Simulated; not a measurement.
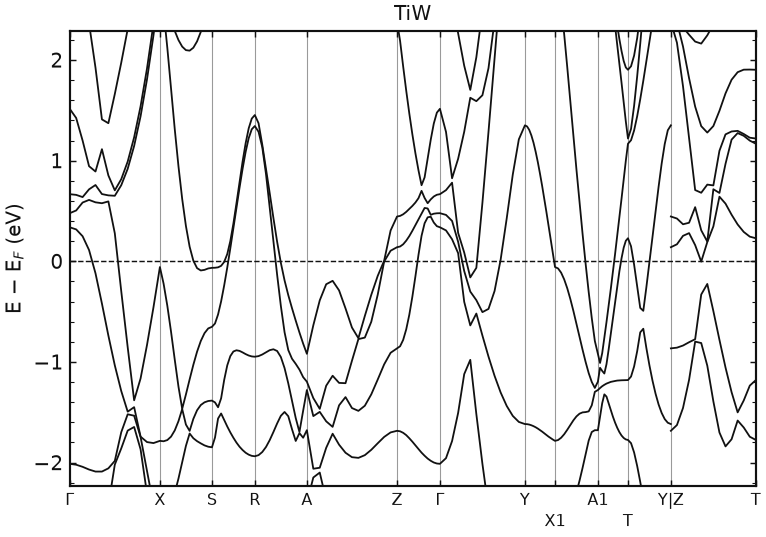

Band structure. Energies are counted from the Fermi level.

System: TiW, space group Cmmm (No. 65), 2 atoms in the primitive cell; a = 2.76 Å, b = 2.76 Å, c = 4.47 Å, α = 90.00°, β = 90.00°, γ = 109.49°.

Level of theory: PBEsol, PseudoDojo standard (PBEsol files), no spin polarisation, no spin-orbit coupling, 10×10×6 k mesh, 1143 eV cutoff, Fermi-Dirac smearing of 0.05 eV.

> Metal, semiconductor or insulator?

A metal: bands cross the Fermi level along this path.

> Which levels at T lie nearest to the Fermi level?

At T the nearest levels lie 1.18 eV below and 0.23 eV above the Fermi level.

Spin-orbit coupling is left out, which matters for W. The cell is at −5 GPa in this functional. The cell comes from a database of computed structures, and whether it is the stable form of this composition wasn't checked. Bands are joined in order of energy, so crossings between the computed points show as kinks or gaps. In reduced coordinates of the cell that was run, X is (0.375, 0.375, 0), S is (0, 0.5, 0), R is (0, 0.5, 0.5), A is (0.375, 0.375, 0.5), Z is (0, 0, 0.5), Y is (−0.5, 0.5, 0), X1 is (−0.375, 0.625, 0), A1 is (−0.375, 0.625, 0.5) and T is (−0.5, 0.5, 0.5).

Run time: the PBEsol band structure behind this (2 atoms in its input) needed 30 s of wall time on 2 threads of Intel Xeon at 2.5 GHz (Skylake/Cascade Lake), with a peak memory of 0.58 GiB. The command was `dft run input.yaml --threads 2 --pin off --max-ram 5632MiB --backend cpu --events-out ev --progress --plain --runs-dir out`. The host was shared with other jobs. The program was a development build.
